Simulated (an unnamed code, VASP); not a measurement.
**BP in two plane-wave programs**

Aim: how closely do two programs agree when they are given the same cell, functional and k mesh?

Program: the unnamed code. Level of theory: plane waves, with VASP 6.6.1 beside it; relaxation of cell and atoms at LDA and relaxation of cell and atoms at r2SCAN. Results are calculated unless marked as measured.

**1. Starting point**

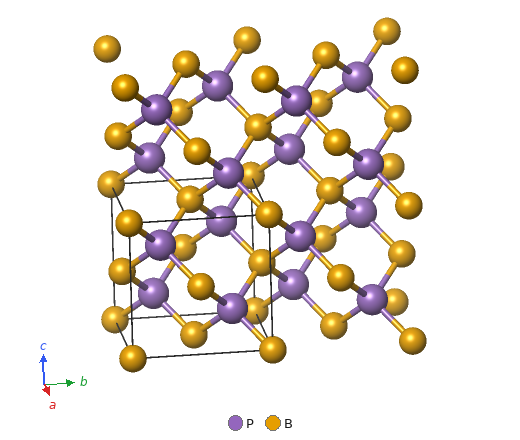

The cell as given, slightly off an axis (phosphorus purple, boron orange). 1×2×2 cells are drawn. This picture shows the conventional cell, with its axes. Bonds to atoms that aren't drawn are left out. Some periodic images of atoms are drawn too.

**2. The unnamed code: relaxation of cell and atoms, LDA**

The unnamed code runs on its default PAW (the set named soft_2) files.

The relaxed volume is the usual yardstick between codes: its relative difference is about their pressure difference at one cell divided by the bulk modulus.

The input, input.yaml:

```yaml
crystal:
  lattice:
    - [0.0, 2.2448408687, 2.2448408687]
    - [2.2448408687, 0.0, 2.2448408687]
    - [2.2448408687, 2.2448408687, 0.0]
  atoms:
    - { symbol: P, position: [0.75, 0.75, 0.75] }
    - { symbol: B, position: [0.0, 0.0, 0.0] }
hamiltonian:
  xc: lda
  pseudopotentials: { kind: paw }
kpoints:
  mp_grid: { grid: [8, 8, 8] }
scf:
  occupations: { method: gaussian, width: 0.03 }
relax:
  f_tol: 0.01
  max_steps: 60
  cell: { stress_tol: 0.05 }
output:
  forces: true
  stress: true
```

Run with:

```console
$ dft run input.yaml --threads 4 --pin off --max-ram 9216MiB --backend cpu --events-out ev --progress --plain --runs-dir out
```

Numbers of over 12 decimals in the logs are rounded to 6 here.

Output:

```text
Engine: dft, aarch64-unknown-linux-gnu
Pseudopotentials: kind: paw
Pseudopotential: P, paw, valence charge 5, recommended cutoff 420 eV (normal), P.paw
Pseudopotential: B, paw, valence charge 3, recommended cutoff 420 eV (normal), B.paw
Functional definition: SPW92
  exchange = slater_x
  correlation = pw_c
Crystal: 2 atoms, lattice volume = 22.625 Å³
Basis set: ecut = 420 eV, 459 PW (Γ)
Bands: 8, of which v1, the nominal top of the filled ones, is band 4 counted from 1 (3 counted from 0)
Symmetry: 24 space group operations
Space group: F-43m (ITA 216), of the structure as read, at distance tolerance 2.8e-5 Å
k-points: 29 of 512 (time reversal used)
Non-local potential: P, projectors of the file, l = 0: 2, l = 1: 2, l = 2: 2
Non-local potential: B, projectors of the file, l = 0: 2, l = 1: 2, l = 2: 1
PAW form: soft (Blöchl's): semilocal exchange-correlation on the pseudo side does not see the compensation charge
PAW frozen core: P, regenerated for the run's functional, and the local potential with it (the file was generated under x = pbe(κ = 0.804, μ = 0.219515), c = pbe(β = 0.066725))
PAW frozen core: B, regenerated for the run's functional, and the local potential with it (the file was generated under x = pbe(κ = 0.804, μ = 0.219515), c = pbe(β = 0.066725))
PAW one-centre angular grid: P, 110 points (default); XC on 64 Gauss nodes
PAW one-centre angular grid: B, 110 points (default); XC on 64 Gauss nodes
Initial density: superposition of atomic densities (neutral atoms: chi_scale 0, normalization atom), corrected by the library's trained network
Initial wavefunctions: pseudopotential atomic-orbital guess
Functional: x = slater, c = lda
SCF iter   1: F=—  HF=-876.636714 eV  |F-HF|=—  |Δ(HF+E_count)|=         —  Δρ=5.33e-3  dr2=4.93e-3  ethr=1.77e-3  ⟨swp⟩=6.3  Hψ=2157  notcnv=0
preconditioner: auto → none  [insulator: Δε(μ)=1.174 eV  Ē_g=12.947 eV  σ=0.030 eV  W_gap=1.00  n_scr=0 (ndim 8)  ℏωp=22.1 eV  f_vac=0.000  D(μ)=0.00/eV (n_scr^D=0)  ε∞_Penn≈3.9]
SCF iter   2: F=—  HF=-876.635850 eV  |F-HF|=—  |Δ(HF+E_count)|=   8.64e-4  Δρ=2.37e-3  dr2=7.70e-4  ethr=6.16e-5  ⟨swp⟩=2.5  Hψ=628  notcnv=0
SCF iter   3: F=—  HF=-876.635680 eV  |F-HF|=—  |Δ(HF+E_count)|=   1.70e-4  Δρ=1.05e-3  dr2=1.17e-4  ethr=9.62e-6  ⟨swp⟩=2.2  Hψ=328  notcnv=0
SCF iter   4: F=—  HF=-876.635666 eV  |F-HF|=—  |Δ(HF+E_count)|=   1.40e-5  Δρ=4.66e-4  dr2=2.45e-5  ethr=1.46e-6  ⟨swp⟩=1.0  Hψ=232  notcnv=0
SCF iter   5: F=—  HF=-876.635661 eV  |F-HF|=—  |Δ(HF+E_count)|=   4.85e-6  Δρ=1.08e-4  dr2=1.67e-6  ethr=3.07e-7  ⟨swp⟩=1.0  Hψ=232  notcnv=0
SCF iter   6: F=-876.635661 eV  HF=-876.635661 eV  |F-HF|=3.80e-8  |Δ(HF+E_count)|=   2.97e-7  Δρ=1.53e-5  dr2=5.62e-8  ethr=1.25e-9  ⟨swp⟩=3.1  Hψ=914  notcnv=0
SCF 1 converged in 6 iterations: F = -876.635661 eV  dr2 = 5.62e-8
  greatest PAW one-centre occupation: 0.772 electrons in one spin orbital (limit 2), on the P atom at site 0 (counted from 0), in its partial waves of l = 0
relax step   1: F+E_penalty+E_count = -876.63566070 eV  Δ(F+E_penalty+E_count) = +0.000e0 eV  max|allowed force component| = 3.238e-16 eV/Å  Δτ_max = 0.0000 Å  P = +0.111 GPa  Ω = 22.625 Å³  (6 SCF iters, dr2 threshold 1.00e-7 eV, accepted)
[...]
relax step   2: F+E_penalty+E_count = -876.63565607 eV  Δ(F+E_penalty+E_count) = +4.629e-6 eV  max|allowed force component| = 1.203e-16 eV/Å  Δτ_max = 0.0000 Å  P = +0.050 GPa  Ω = 22.633 Å³  energy of the carried Pulay correction = -8.474e-6 eV  (3 SCF iters, dr2 threshold 3.09e-8 eV, accepted)
[...]
relax step   3: F+E_penalty+E_count = -876.63565012 eV  Δ(F+E_penalty+E_count) = +5.951e-6 eV  max|allowed force component| = 1.943e-16 eV/Å  Δτ_max = 0.0000 Å  P = +0.001 GPa  Ω = 22.639 Å³  energy of the carried Pulay correction = -1.540e-5 eV  (3 SCF iters, dr2 threshold 6.26e-9 eV, accepted)
[...]
relax step   4: F+E_penalty+E_count = -876.63569507 eV  Δ(F+E_penalty+E_count) = -4.495e-5 eV  max|allowed force component| = 1.943e-16 eV/Å  Δτ_max = 0.0000 Å  P = +0.001 GPa  Ω = 22.639 Å³  stress off target by 1.44e-3 GPa  SCF on the basis re-selected at this cell (its energy is not comparable with the rows above)  (5 SCF iters)
basis re-selected at this cell: Δ(F+E_penalty+E_count) = -4.495e-5 eV, ΔP = +0.001 GPa vs the last step (what re-selecting the basis moved, of the pressure what is left beyond the Pulay correction that the steps carried, after the strain that the cell walked since its last selection, with what the two solves' SCF thresholds leave and, on support functions, any second-order correction that the steps lacked; it is no m [...]
SCF converged after 5 iterations
Free energy (F): -876.635695 eV
Harris-Foulkes:  -876.635695 eV  (|F-HF|=9.09e-13)
Internal energy: -876.635695 eV  (E = F + TS)
E sigma→0 (E₀):  -876.635695 eV
Fermi energy:    10.080190 eV
--- Per-component energies (eV) ---
  E_band       = 23.236459
  E_kinetic    = 123.647280
  E_local      = -67.917124  (includes V_loc(G=0)·N_el)
  E_nonlocal   = 47.112696
  E_hartree    = 16.588776
  E_xc         = -94.957184
  E_vxc        = -101.256637  (∫ρ·V_xc dr)
  E_paw        = -612.768771  (= ΣΔE_a)
  E_vpaw       = -11.527303  (= ΣTr[D̂ρ^β])
  E_aug_tail   = -0.000000  (compensation charges beyond the density's cutoff)
  E_ewald      = -288.504553
  E_core_change = 0.163186  (= ΣΔE_core)
  E_smearing   = -0.000000  (= −TS)
  E_closure    = 0.000000  (closes the sum)
  Σ components = -876.635695   (vs F -876.635695, Δ=0.00e0)
--- Forces (eV/Å), atoms counted from 1 ---
  atom   1  P      0.00000000     0.00000000    -0.00000000
  atom   2  B     -0.00000000    -0.00000000     0.00000000
  max |Σ_I F_I| component: 1.67e-16 eV/Å
--- Stress (GPa, compression-positive) ---
        0.001440      -0.000000      -0.000000
       -0.000000       0.001440       0.000000
       -0.000000       0.000000       0.001440
  P = ⅓ Tr σ = 0.0014 GPa (0.014 kbar)
--- Relaxed structure (3 steps of the walk, 3 accepted, 1 SCFs on fresh bases) ---
  F+E_penalty+E_count = -876.63569507 eV   max|allowed force component| = 1.943e-16 eV/Å   (the final SCF, on the basis selected at the relaxed cell)
  cell:  # Å, volume = 22.6389 Å³
    - [0, 2.245303, 2.245303]
    - [2.245303, 0, 2.245303]
    - [2.245303, 2.245303, 0]
  atoms:
    - { symbol: P, position: [0.75, 0.75, 0.75] }
    - { symbol: B, position: [0, 0, 0] }
```

Wall time 0.72 s (4 threads of Arm Neoverse V2, shared host); peak memory 0.27 GiB; 2.1 s of CPU time.

**3. VASP: relaxation of cell and atoms, LDA**

The same cell, functional (in two slightly different forms), mesh and smearing now go to VASP, with its own data sets and cutoff.

Lines of VASP's logs that name or quote its potential files are left out.

The input, INCAR:

```
SYSTEM = BP
PREC = Accurate
ENCUT = 500
EDIFF = 1E-07
NELM = 100
ISMEAR = 0
SIGMA = 0.03
LREAL = .FALSE.
ALGO = Normal
GGA = CA
NBANDS = 10
LORBIT = 11
LWAVE = .FALSE.
LCHARG = .FALSE.
KPAR = 4
IBRION = 2
NSW = 50
ISIF = 3
EDIFFG = -0.002
```

The input, POSCAR:

```
BP
1.0
    0.0000000000      2.2448408687      2.2448408687
    2.2448408687      0.0000000000      2.2448408687
    2.2448408687      2.2448408687      0.0000000000
P B
1 1
Direct
    0.7500000000      0.7500000000      0.7500000000
    0.0000000000      0.0000000000      0.0000000000
```

The input, KPOINTS:

```
Automatic mesh
0
Gamma
8 8 8
0 0 0
```

PAW data sets: P and B (LDA family, release 64).

Run with:

```console
$ mpirun -np 4 vasp_std
```

Output:

```text
[banner, memory and clock lines left out]
running    4 mpi-ranks, on    1 nodes
 distrk:  each k-point on    1 cores,    4 groups
 distr:  one band on    1 cores,    1 groups

 POSCAR found type information on POSCAR P B
 POSCAR found :  2 types and       2 ions
 LDA part: xc-table for (Slater(with rela. corr.)+CA(PZ))
 , standard interpolation
 POSCAR, INCAR and KPOINTS ok, starting setup
 FFT: planning ... GRIDC
 FFT: planning ... GRID_SOFT
 FFT: planning ... GRID
 WAVECAR not read
 entering main loop
       N       E                     dE             d eps       ncg     rms          rms(c)
DAV:   1     0.690990367186E+01    0.69099E+01   -0.38667E+03   580   0.695E+02
DAV:   2    -0.147786825583E+02   -0.21689E+02   -0.20562E+02   804   0.110E+02
DAV:   3    -0.152972852690E+02   -0.51860E+00   -0.51699E+00   708   0.157E+01
DAV:   4    -0.152994462081E+02   -0.21609E-02   -0.21605E-02   740   0.111E+00
DAV:   5    -0.152994544252E+02   -0.82171E-05   -0.82168E-05   676   0.639E-02    0.769E+00
DAV:   6    -0.145333460629E+02    0.76611E+00   -0.17788E+00   644   0.626E+00    0.407E+00
DAV:   7    -0.144101480403E+02    0.12320E+00   -0.29455E-01   732   0.291E+00    0.131E+00
DAV:   8    -0.143970636694E+02    0.13084E-01   -0.35428E-02   690   0.105E+00    0.244E-01
DAV:   9    -0.143970929695E+02   -0.29300E-04   -0.74345E-04   654   0.206E-01    0.160E-01
DAV:  10    -0.143970898845E+02    0.30850E-05   -0.13824E-04   650   0.712E-02    0.337E-02
DAV:  11    -0.143970917927E+02   -0.19082E-05   -0.66461E-06   732   0.139E-02    0.374E-02
DAV:  12    -0.143970914669E+02    0.32581E-06   -0.18664E-06   672   0.627E-03    0.885E-03
DAV:  13    -0.143970914738E+02   -0.68965E-08   -0.70196E-08   342   0.171E-03
   1 F= -.14397091E+02 E0= -.14397091E+02  d E =-.143971E+02
 curvature:   0.00 expect dE= 0.000E+00 dE for cont linesearch  0.000E+00
 trial: gam= 0.00000 g(F)=  0.387E-48 g(S)=  0.297E-07 ort = 0.000E+00 (trialstep = 0.100E+01)
 search vector abs. value=  0.298E-07
 reached required accuracy - stopping structural energy minimisation
```

OUTCAR, selected parts (step 3):

```text
ion  position               nearest neighbor table
   1  0.750  0.750  0.750-   2 1.94   2 1.94   2 1.94   2 1.94
   2  0.000  0.000  0.000-   1 1.94   1 1.94   1 1.94   1 1.94

  LATTYP: Found a face centered cubic cell.
 ALAT       =     4.4896817374

 Subroutine GETGRP returns: Found 24 space group operations
 (whereof 24 operations were pure point group operations)

The static configuration has the point symmetry T_d .

 Found     29 irreducible k-points:

   k-points           NKPTS =     29   k-points in BZ     NKDIM =     29   number of bands    NBANDS=     10

   dimension x,y,z NGX =    24 NGY =   24 NGZ =   24
   dimension x,y,z NGXF=    48 NGYF=   48 NGZF=   48

   ENCUT  =  500.0 eV  36.75 Ry    6.06 a.u.   5.79  5.79  5.79*2*pi/ulx,y,z

   NELECT =       8.0000    total number of electrons

 k-points in reciprocal lattice and weights: Automatic mesh
   0.00000000  0.00000000  0.00000000       0.002
   0.12500000  0.00000000  0.00000000       0.016
   0.25000000  0.00000000  0.00000000       0.016
   0.37500000  0.00000000  0.00000000       0.016
   0.50000000  0.00000000  0.00000000       0.008
   0.12500000  0.12500000  0.00000000       0.012
   0.25000000  0.12500000  0.00000000       0.047
   0.37500000  0.12500000  0.00000000       0.047
   0.50000000  0.12500000  0.00000000       0.047
[...]
-0.37500000  0.50000000  0.12500000       0.023
  -0.25000000  0.50000000  0.25000000       0.012

 average (electrostatic) potential at core
       1 -81.8930       2 -29.5399

 E-fermi :   7.9877

 k-point     1 :       0.0000    0.0000    0.0000
  band No.  band energies     occupation
      1      -7.8820      2.00000
      2       7.7944      2.00000
      3       7.7944      2.00000
      4       7.7944      2.00000
      5      11.2238      0.00000
      6      11.2238      0.00000
      7      11.2238      0.00000
      8      15.6573      0.00000
      9      19.2792      0.00000
    ...

 k-point     2 :       0.1250    0.0000    0.0000
  band No.  band energies     occupation
      1      -7.5938      2.00000
      2       5.9197      2.00000
      3       7.3564      2.00000
      4       7.3564      2.00000
      5      11.7939      0.00000
      6      11.8286      0.00000
      7      11.8286      0.00000
      8      16.3647      0.00000
      9      19.0945      0.00000
    ...

 k-point     3 :       0.2500    0.0000    0.0000
  band No.  band energies     occupation
      1      -6.7468      2.00000
      2       2.8758      2.00000
      3       6.6556      2.00000
      4       6.6556      2.00000
      5      11.9346      0.00000
      6      12.5963      0.00000
      7      12.5963      0.00000
      8      17.5741      0.00000
      9      18.8196      0.00000
    ...

  Total        0.0006403      0.0006403      0.0006403     -0.0000000      0.0000000     -0.0000000
  in kB        0.0453405      0.0453405      0.0453405     -0.0000000      0.0000000     -0.0000000
  external PRESSURE =       0.0453405 kB  Pullay stress =       0.0000000 kB

  energy-cutoff  :      500.00
  volume of cell :       22.62
      direct lattice vectors                 reciprocal lattice vectors
     0.000000000  2.244840869  2.244840869    -0.222732937  0.222732937  0.222732937
     2.244840869  0.000000000  2.244840869     0.222732937 -0.222732937  0.222732937
     2.244840869  2.244840869  0.000000000     0.222732937  0.222732937 -0.222732937

 POSITION                                       TOTAL-FORCE (eV/Angst)
 -----------------------------------------------------------------------------------
      3.36726      3.36726      3.36726         0.000000      0.000000      0.000000
      0.00000      0.00000      0.00000        -0.000000     -0.000000     -0.000000
 -----------------------------------------------------------------------------------
    total drift:                               -0.000000     -0.000000     -0.000000

  FREE ENERGIE OF THE ION-ELECTRON SYSTEM (eV)
  ---------------------------------------------------
  free  energy   TOTEN  =       -14.3970914738 eV

  energy  without entropy=      -14.3970914738  energy(sigma->0) =      -14.39709147

 reached required accuracy - stopping structural energy minimisation

 total charge
# of ion       s       p       d       tot
------------------------------------------
    1        0.994   1.603   0.000   2.597
    2        0.668   1.321   0.000   1.989
--------------------------------------------------
tot          1.662   2.924   0.000   4.586

[... 3 further parts left out ...]
```

**4. Side by side**

Known differences besides the PAW data sets themselves: the two LDA forms differ slightly; both relaxations stop at a tolerance, which leaves soft axes loose, and VASP keeps its plane-wave basis; the cutoff is 420 eV in the unnamed code and 500 eV in VASP; the unnamed code makes its cores anew for this functional, VASP keeps those of its LDA data sets; the unnamed code adds a Pulay correction to the stress that steers its cell, VASP none. Total energies have different zeros and are not compared.

Both answers:

```
                                         quantity  unnamed  VASP  difference
                                      volume (Å³)   22.64  22.62     +0.06 %
edge a after relaxation, in the typed setting (Å)   3.175  3.175     +0.02 %
```

The walks stopped with 0.00 GPa left in the unnamed code and 0.00 GPa in VASP; each walk ends within a tolerance, so the volume difference is uncertain by about these residues over the bulk modulus, most in soft cells.

(Part 1 of 2 ends here.)

[Lines on the potential files, build, host, timing and source positions are cut from VASP's logs without a mark.]

[Logs are printed without paths, hosts, clocks, repeated set-up lines and the standing remarks that a program may print on its own settings, such as how far it seeks lower states.]

[Hosts, paths, dates, database ids (printed as entryN), source tags and the programs' standing remarks are cut or masked in the printed files.]
